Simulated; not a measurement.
# V_Ga–H in GaN: formation energy and charge states

A Ga vacancy with one hydrogen atom (V_Ga–H) in GaN (P6₃mc), in a supercell of 72 atoms. The energies are r²SCAN results of an electronic-structure code. Formation energies are given with chemical potentials of the pure elements. For Ga that is the Ga-rich limit. Other conditions shift all charge states alike, by an amount that depends on the compounds of H too. The solid line is the lowest formation energy, dotted lines continue each charge state, and the slope is the charge.

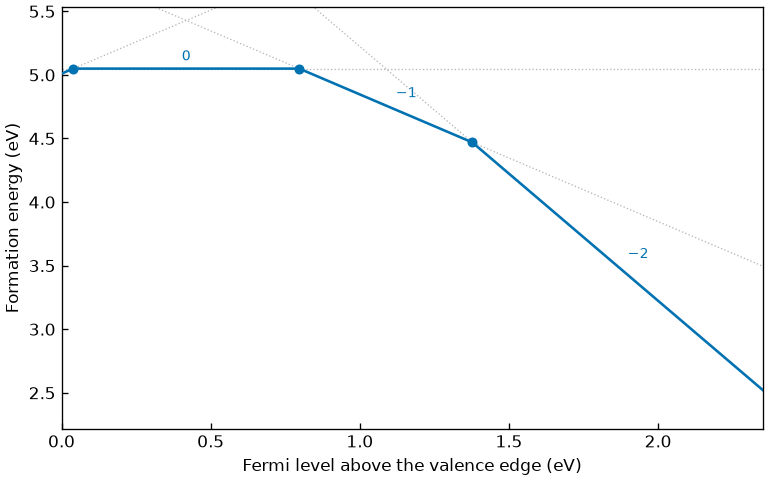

From the valence edge to the conduction edge the lowest charge state goes +1 → 0 → −1 → −2. The transition levels are ε(+1/0) = 0.04 eV, ε(0/−1) = 0.80 eV and ε(−1/−2) = 1.38 eV above the valence edge. ε(+1/0) lies so close to a band edge that a cell of 72 atoms can't tell it from a shallow level.

```
charge state  formation energy at the valence edge (eV)  at the conduction edge (eV)
          +1                                       5.01                         7.36
           0                                       5.05                         5.05
          −1                                       5.85                         3.49
          −2                                       7.22                         2.52
```

Charge states from +1 to −2 were run. Charged states carry corrections for the periodic images and the potential's zero, of up to 1.39 eV. The gap is 2.35 eV in r²SCAN, as a rule still less than the measured one. H is taken from the pure element. If one of its compounds is more stable under these conditions, the defect costs more, by the same amount in every charge state.

Unless a measurement is named, the values are calculated.

Wall times in the study that this comes from, which may hold more runs than are used here, all on 4 threads of Arm Neoverse V2, shared host:

| run | level | formula | atoms | charge | k-mesh | cutoff | runs | wall time |
| --- | --- | --- | --- | --- | --- | --- | --- | --- |
| relaxation of atoms | r2SCAN | Ga35HN36 | 72 | -2 to 0 | 1×1×1 | 500 eV | 2 | 3.3 to 3.4 min each |
| relaxation of atoms | r2SCAN, spin-polarised | Ga35HN36 | 72 | -2 to +1 | 1×1×1 | 500 eV | 4 | 7.4 to 14 min each |
| relaxation of atoms and bands | r2SCAN | GaN | 4 | 0 | 3×3×2 | 500 eV | 1 | 5.8 s |
| SCF, from a saved state | r2SCAN | Ga35HN36 | 72 | -2 to 0 | 2×2×2 | 500 eV | 6 | 2.3 to 3 min each |
| SCF and fields at the nuclei, from a saved state | r2SCAN, spin-polarised | Ga35HN36 | 72 | -2 to +1 | 2×2×2 | 500 eV | 4 | 6 to 7.7 min each |
| SCF and bands | r2SCAN | GaN | 4 | 0 | 6×6×4 | 500 eV | 1 | 4.6 s |
| place-levels (post-processing) | r2SCAN | Ga35HN36 | 72 | 0 | – | – | 1 | 0.57 s |

Each time is that of one step. Some steps read the files of earlier runs, which need not all be listed here.
